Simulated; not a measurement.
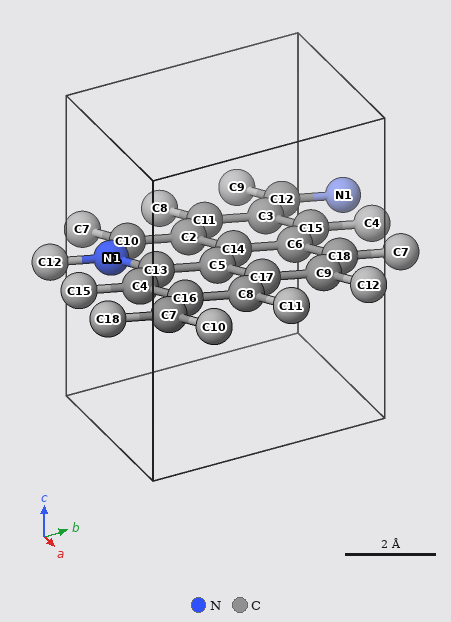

Figure 1. The input geometry (ball-and-stick view of the cell of the calculation, with the vacuum cut short, seen slightly off an axis; neighbours outside the cell are drawn fainter; atoms are numbered from 1 in the order of the input).

## Geometry relaxation, with input and output: C17N (part 1 of 3)

The run: geometry relaxation of C17N (slab, 18 atoms in the cell). Method and program: DFT PBE+D3(BJ), scalar-relativistic, plane waves, PAW, spin-polarised.

The structure derives from an entry of the Crystallography Open Database. It belongs to a series of runs on one base structure; here: N in place of C, atoms relaxed. Figures and captions count atoms from 1; the log counts them from 0 in places.

**Input**
```yaml
crystal:
  lattice:
    - [7.3968097732, 0.0, 0.0]
    - [-3.6984048866, 6.4058806491, 0.0]
    - [0.0, 0.0, 20.0]
  atoms:
    - { symbol: "N", position: [0.2222226855, 0.1111120377, 0.5], spin: 1.0 }
    - { symbol: C, position: [0.2222226855, 0.444445371, 0.5] }
    - { symbol: C, position: [0.2222226855, 0.7777787044, 0.5] }
    - { symbol: C, position: [0.5555560189, 0.1111120377, 0.5] }
    - { symbol: C, position: [0.5555560189, 0.444445371, 0.5] }
    - { symbol: C, position: [0.5555560189, 0.7777787044, 0.5] }
    - { symbol: C, position: [0.8888893522, 0.1111120377, 0.5] }
    - { symbol: C, position: [0.8888893522, 0.444445371, 0.5] }
    - { symbol: C, position: [0.8888893522, 0.7777787044, 0.5] }
    - { symbol: C, position: [0.1111106478, 0.2222212956, 0.5] }
    - { symbol: C, position: [0.1111106478, 0.555554629, 0.5] }
    - { symbol: C, position: [0.1111106478, 0.8888879623, 0.5] }
    - { symbol: C, position: [0.4444439811, 0.2222212956, 0.5] }
    - { symbol: C, position: [0.4444439811, 0.555554629, 0.5] }
    - { symbol: C, position: [0.4444439811, 0.8888879623, 0.5] }
    - { symbol: C, position: [0.7777773145, 0.2222212956, 0.5] }
    - { symbol: C, position: [0.7777773145, 0.555554629, 0.5] }
    - { symbol: C, position: [0.7777773145, 0.8888879623, 0.5] }
basis:
  ecutwfc: 420
  fft_grid_basis: typed
kpoints:
  mp_grid: { grid: [6, 6, 1] }
hamiltonian:
  xc: pbe
  dispersion: d3bj
scf:
  occupations: { method: gaussian, width: 0.05 }
output:
  forces: true
  eigenvalues: true
  populations: true
efield:
  axis: 3
  dipole_correction: true
  ramp_width: 0.04
magnetization:
  spin_polarized: true
relax:
  adjacent_minimum: "off"
  f_tol: 0.04
  max_steps: 40
```

Hardware: 4 threads of Arm Neoverse N1, 60 GiB of memory available, shared host.

Run as:
```bash
dft run input.yaml --threads 4 --pin off --max-ram 5898MiB --backend cpu --events-out ev --progress --plain --runs-dir out
```

**The program's output**
```
Warning: 4 symmetry operations that the atoms keep within the bar at which the run's group was sought (crystal.symmetry.tolerance 1.0e-5, or twice it) were not taken beside the 2 unitary ones that the detection took (of a slab, those that keep its plane). If the more symmetric cell is meant, write the vectors of crystal.lattice to more decimals, or, with the positions in fractional coordinates, give it by lengths and angles (which lays the cell in the standard orientation, to which the deck's other Cartesian keys then refer), with the lengths that are meant to be equal typed equal, the angles likewise, and each angle that the symmetry fixes typed at its exact value (of a frozen-density pass: in the run whose state it reads). The detection then takes those 4 too, where the atoms keep them as a group. The lattice (crystal.lattice as typed, or as saved on a frozen-density pass laid at its state's geometry) misses each of them by more than the tolerance, the farthest off changing a squared length by the fraction 1.5e-5. The run does not impose them: its cell is that one, or, where this deck is also told that its lattice was moved onto its group, that cell laid onto the operations that were taken. If the cell is strained on purpose, what lies past the tolerance is rightly left out.
Engine: dft, aarch64-unknown-linux-gnu
Pseudopotentials: kind: paw
Pseudopotential: N, paw, valence charge 5, recommended cutoff 420 eV (normal), N.paw
Pseudopotential: C, paw, valence charge 4, recommended cutoff 420 eV (normal), C.paw
Functional definition: PBE
  parameter kappa = 0.804
  parameter beta = 0.06672455060314922
  exchange = pbe_x(kappa = kappa, mu = beta*pi^2/3)
  correlation = pbe_c(beta = beta)
Crystal: 18 atoms, lattice volume = 947.662 Å³
Basis set: ecut = 420 eV, 18643 PW (Γ), exchange–correlation on 100×100×270 points (8 copies of the dense FFT grid, shifted against one another)
Bands: 55, of which v1, the nominal top of the filled ones, is band 37 counted from 1 (36 counted from 0)
Symmetry: 2 space group operations
k-points: 13 of 36 (time reversal used)
Non-local potential: N, projectors of the file, l = 0: 2, l = 1: 2, l = 2: 1
Non-local potential: C, projectors of the file, l = 0: 2, l = 1: 2, l = 2: 1
PAW form: soft (Blöchl's): semilocal exchange-correlation on the pseudo side does not see the compensation charge
PAW one-centre angular grid: N, 110 points (default); XC on 64 Gauss nodes
PAW one-centre angular grid: C, 110 points (default); XC on 64 Gauss nodes
Initial density: superposition of atomic densities (neutral atoms: chi_scale 0, normalization atom)
Starting moments: Σ|m| = 1 μB on 1 of 18 sites
Initial wavefunctions: pseudopotential atomic-orbital guess
Functional: x = pbe(κ = 0.804, μ = 0.2195149727645171), c = pbe(β = 0.06672455060314922)
SCF iter   1: F=—  HF=-4659.886628 eV  |F-HF|=—  |Δ(HF+E_count)|=         —  Δρ=2.70e-2 (↑2.66e-2 ↓2.70e-2)  dr2=2.50e1  dr2_m=3.68e-1  M=0.111 μB ∫|m|=0.273 μB  β_m=0.30  ethr=3.10e-3  p=0.000 e·Å  D=3.61e-14 V/Å  ΔV_dip=-0.00 eV  dr2_dipole=1.36e-11  V_vac-E_F(+/−)=7.12/7.12 eV  ⟨swp⟩=12.1  Hψ=9451  notcnv=0  defer=126
efield: sawtooth ramp at fractional position 0.9800 (placed from the atoms, in the widest stretch of the axis that holds none; the zero of the levels goes with the place), width 0.0400; the density the first Hamiltonian is built on has a dipole p = 0.000 e·Å; the dipole correction subtracts the counter field D = 3.61e-14 V/Å, which shifts the + side's vacuum level by -0.00 eV against the − side's; the planar-averaged density in the ramp window peaks in size at 1.5e-7 e/Å³
preconditioner: auto → Resta (q_TF=auto, 1.780 Å⁻¹)  ε∞=1.4  [insulator: Δε(μ)=0.138 eV  Ē_g=15.814 eV  σ=0.050 eV  W_gap=0.67  n_scr=82 (ndim 8)  ℏωp=10.2 eV  f_vac=0.767  D(μ)=1.72/eV (n_scr^D=2)  ε∞_Penn≈1.4  vacuum switching on, ρ_ref=1.8e-2 e/Å³]
spin=Collinear: Resta preconditioning applied to the charge; magnetization (m = ρ↑ − ρ↓) channel mixes plain (no charge-response kernel on spin).
SCF iter   2: F=—  HF=-4653.539185 eV  |F-HF|=—  |Δ(HF+E_count)|=    6.35e0  Δρ=1.78e-2 (↑1.64e-2 ↓1.78e-2)  dr2=8.64e0  dr2_m=2.15e-1  M=0.105 μB ∫|m|=0.223 μB  β_m=0.30  ethr=3.10e-3  p=0.000 e·Å  D=5.59e-7 V/Å  ΔV_dip=-0.00 eV  dr2_dipole=3.95e-14  V_vac-E_F(+/−)=5.71/5.71 eV  ⟨swp⟩=3.0  Hψ=2837  notcnv=0  defer=324  κ⁻¹=1.0e0(r=1)
preconditioner: auto → LDOS  [metal: Δε(μ)=0.043 eV  Ē_g=15.373 eV  σ=0.050 eV  W_gap=0.40  n_scr=82 (ndim 8)  ℏωp=10.2 eV  f_vac=0.778  D(μ)=4.00/eV (n_scr^D=4)]
spin=Collinear: LDOS preconditioning applied to the charge; magnetization (m = ρ↑ − ρ↓) channel mixes plain (no charge-response kernel on spin).
SCF iter   3: F=—  HF=-4650.847728 eV  |F-HF|=—  |Δ(HF+E_count)|=    2.69e0  Δρ=9.10e-3 (↑6.49e-3 ↓9.10e-3)  dr2=2.13e0  dr2_m=1.15e-1  M=0.197 μB ∫|m|=0.274 μB  β_m=0.30  ethr=3.10e-3  p=0.000 e·Å  D=1.13e-6 V/Å  ΔV_dip=-0.00 eV  dr2_dipole=3.22e-14  V_vac-E_F(+/−)=4.10/4.10 eV  ⟨swp⟩=4.9  Hψ=2975  notcnv=0  defer=323  κ⁻¹=1.3e-2(r=2)
SCF iter   4: F=—  HF=-4650.379949 eV  |F-HF|=—  |Δ(HF+E_count)|=   4.68e-1  Δρ=3.55e-3 (↑3.30e-3 ↓3.55e-3)  dr2=8.40e-2  dr2_m=7.22e-2  M=0.079 μB ∫|m|=0.152 μB  β_m=0.30  ethr=2.92e-3  p=0.000 e·Å  D=9.01e-7 V/Å  ΔV_dip=-0.00 eV  dr2_dipole=2.42e-12  V_vac-E_F(+/−)=3.55/3.55 eV  ⟨swp⟩=5.6  Hψ=2866  notcnv=0  defer=300  κ⁻¹=1.0e-3(r=3)
SCF iter   5: F=—  HF=-4650.418437 eV  |F-HF|=—  |Δ(HF+E_count)|=   3.85e-2  Δρ=2.70e-3 (↑2.43e-3 ↓2.70e-3)  dr2=3.56e-2  dr2_m=4.24e-2  M=0.062 μB ∫|m|=0.126 μB  β_m=0.30  ethr=1.15e-4  p=0.000 e·Å  D=8.29e-7 V/Å  ΔV_dip=-0.00 eV  dr2_dipole=3.63e-16  V_vac-E_F(+/−)=3.45/3.45 eV  ⟨swp⟩=4.3  Hψ=2632  notcnv=0  defer=303  κ⁻¹=5.7e-4(r=4)
SCF iter   6: F=—  HF=-4650.470841 eV  |F-HF|=—  |Δ(HF+E_count)|=   5.24e-2  Δρ=1.77e-3 (↑1.66e-3 ↓1.77e-3)  dr2=3.35e-3  dr2_m=2.46e-2  M=0.052 μB ∫|m|=0.103 μB  β_m=0.30  ethr=4.88e-5  p=0.000 e·Å  D=3.10e-7 V/Å  ΔV_dip=-0.00 eV  dr2_dipole=2.35e-12  V_vac-E_F(+/−)=3.44/3.44 eV  ⟨swp⟩=5.2  Hψ=2623  notcnv=0  defer=308  κ⁻¹=2.9e-5(r=5)
SCF iter   7: F=—  HF=-4650.479648 eV  |F-HF|=—  |Δ(HF+E_count)|=   8.81e-3  Δρ=1.33e-3 (↑1.33e-3 ↓1.31e-3)  dr2=9.26e-4  dr2_m=1.46e-2  M=0.044 μB ∫|m|=0.086 μB  β_m=0.39  ethr=4.58e-6  p=0.000 e·Å  D=9.41e-8 V/Å  ΔV_dip=-0.00 eV  dr2_dipole=2.15e-13  V_vac-E_F(+/−)=3.40/3.40 eV  ⟨swp⟩=3.7  Hψ=2594  notcnv=0  defer=306
Mixer restart at iter 7: flushing history
spin-set hold released at iteration 7 (site moments contracting): the magnetisation degrees of freedom join the quasi-Newton model from the next iteration; the mixer history was flushed
SCF iter   8: F=—  HF=-4650.484952 eV  |F-HF|=—  |Δ(HF+E_count)|=   5.30e-3  Δρ=9.27e-4 (↑9.25e-4 ↓9.27e-4)  dr2=5.33e-4  dr2_m=7.21e-3  M=0.035 μB ∫|m|=0.067 μB  β_m=0.65  ethr=1.27e-6  p=0.000 e·Å  D=6.04e-8 V/Å  ΔV_dip=-0.00 eV  dr2_dipole=9.99e-14  V_vac-E_F(+/−)=3.40/3.40 eV  ⟨swp⟩=2.2  Hψ=2309  notcnv=0  defer=305
density mixer auto → msr1: a metal under ldos (density of states about μ 0.38 of a free-electron gas's, 82 screened modes)
SCF iter   9: F=—  HF=-4650.490606 eV  |F-HF|=—  |Δ(HF+E_count)|=   5.65e-3  Δρ=8.28e-5 (↑8.08e-5 ↓8.28e-5)  dr2=2.07e-5  dr2_m=5.38e-5  M=0.009 μB ∫|m|=0.014 μB  β_m=0.82  ethr=7.30e-7  p=-0.000 e·Å  D=-2.09e-8 V/Å  ΔV_dip=0.00 eV  dr2_dipole=1.58e-13  V_vac-E_F(+/−)=3.40/3.40 eV  ⟨swp⟩=3.7  Hψ=3274  notcnv=0  defer=305
SCF iter  10: F=—  HF=-4650.490756 eV  |F-HF|=—  |Δ(HF+E_count)|=   1.50e-4  Δρ=1.89e-5 (↑1.84e-5 ↓1.89e-5)  dr2=5.28e-6  dr2_m=1.85e-6  M=0.003 μB ∫|m|=0.005 μB  β_m=0.83  ethr=2.84e-8  p=0.000 e·Å  D=8.22e-8 V/Å  ΔV_dip=-0.00 eV  dr2_dipole=3.42e-13  V_vac-E_F(+/−)=3.40/3.40 eV  ⟨swp⟩=42.9  Hψ=15483  notcnv=0
SCF iter  11: F=—  HF=-4650.490767 eV  |F-HF|=—  |Δ(HF+E_count)|=   1.03e-5  Δρ=8.25e-6 (↑6.14e-6 ↓8.25e-6)  dr2=7.69e-7  dr2_m=3.11e-7  M=0.002 μB ∫|m|=0.003 μB  β_m=0.81  ethr=7.24e-9  p=-0.000 e·Å  D=-1.26e-8 V/Å  ΔV_dip=0.00 eV  dr2_dipole=2.08e-14  V_vac-E_F(+/−)=3.40/3.40 eV  ⟨swp⟩=15.1  Hψ=6441  notcnv=0
SCF iter  12: F=—  HF=-4650.490768 eV  |F-HF|=—  |Δ(HF+E_count)|=   1.51e-6  Δρ=3.94e-6 (↑3.94e-6 ↓3.21e-6)  dr2=5.18e-8  dr2_m=1.01e-7  M=0.001 μB ∫|m|=0.002 μB  β_m=0.91  ethr=1.05e-9  p=0.000 e·Å  D=2.29e-9 V/Å  ΔV_dip=-0.00 eV  dr2_dipole=8.06e-18  V_vac-E_F(+/−)=3.40/3.40 eV  ⟨swp⟩=12.2  Hψ=5400  notcnv=0
SCF iter  13: F=-4650.490769 eV  HF=-4650.490768 eV  |F-HF|=3.25e-7  |Δ(HF+E_count)|=   3.88e-7  Δρ=1.60e-6 (↑1.45e-6 ↓1.60e-6)  dr2=1.82e-8  dr2_m=1.47e-8  M=0.000 μB ∫|m|=0.001 μB  ethr=7.10e-11  p=0.000 e·Å  D=4.11e-9 V/Å  ΔV_dip=-0.00 eV  dr2_dipole=7.12e-16  V_vac-E_F(+/−)=3.40/3.40 eV  ⟨swp⟩=6.9  Hψ=4562  notcnv=0
WARN: the starting moments were not kept: the SCF closed with an absolute magnetisation of 6.5e-4 μB, where they sum to 1 μB in size (1 site). That is at most 0.1 of that sum. Measured as dr2_m measures the in/out step, that magnetisation stands 2.2e-8 eV from none, at or under the dr2_threshold of 4.0e-5 eV: it is no larger than a step whose dr2_m would equal this threshold. The system may hold no moment; this SCF shows only that its start led to no more than that. To try another start: raise the starting moments (crystal.atoms[].spin, magnetization.per_species, magnetization.initial_magnetization, or on a non-collinear deck that types none of these the spinor_matrix: blocks that start its atoms; where the total moment is fixed, keep their sum and leave initial_magnetization as it is; typed ones take the place of any that the run laid by itself, positive ones on a crystal's lanthanoids without a Hubbard term where scf.initial_density.shell_occupations: [] is typed) or, if the notice of its spin-set hold's release reads "site moments contracting" or "site moments show no strong build", lengthen the hold (scf.mixing.spin_hold: { on: { confirm: 4 } }). Each may lead to a state that holds a moment. A second SCF, from the converged charge density, with the starting moments and any scf.initial_density.shell_occupations laid on it anew, would have followed, and was not run: the deck does not ask for one (magnetization.retry_lost_moments is false, the default). To let it run, set magnetization.retry_lost_moments: true and run the deck again, where that key's refused combinations let it; where memory then withholds it, that run's warning says so.
SCF 1 converged in 13 iterations: F = -4650.490769 eV  dr2 = 1.82e-8
  greatest PAW one-centre occupation: 0.780 electrons in one spin orbital (limit 2), on the N atom at site 0 (counted from 0), in its partial waves of l = 0
relax step   1: F+E_penalty+E_count = -4650.49076879 eV  Δ(F+E_penalty+E_count) = +0.000e0 eV  max|allowed force component| = 5.242e-1 eV/Å  Δτ_max = 0.0000 Å  (13 SCF iters, dr2 threshold 4.00e-5 eV, accepted)
Initial density: handed on by an earlier stage of this run
Starting moments: Σ|m| = 1 μB on 1 of 18 sites; this step starts from the density that it was given
Initial wavefunctions: those handed on with the density
iter 1 solved again at ethr=6.62e-6 eV; its pass at ethr=3.10e-3 eV (dr2=4.83e-3 eV) is discarded
```
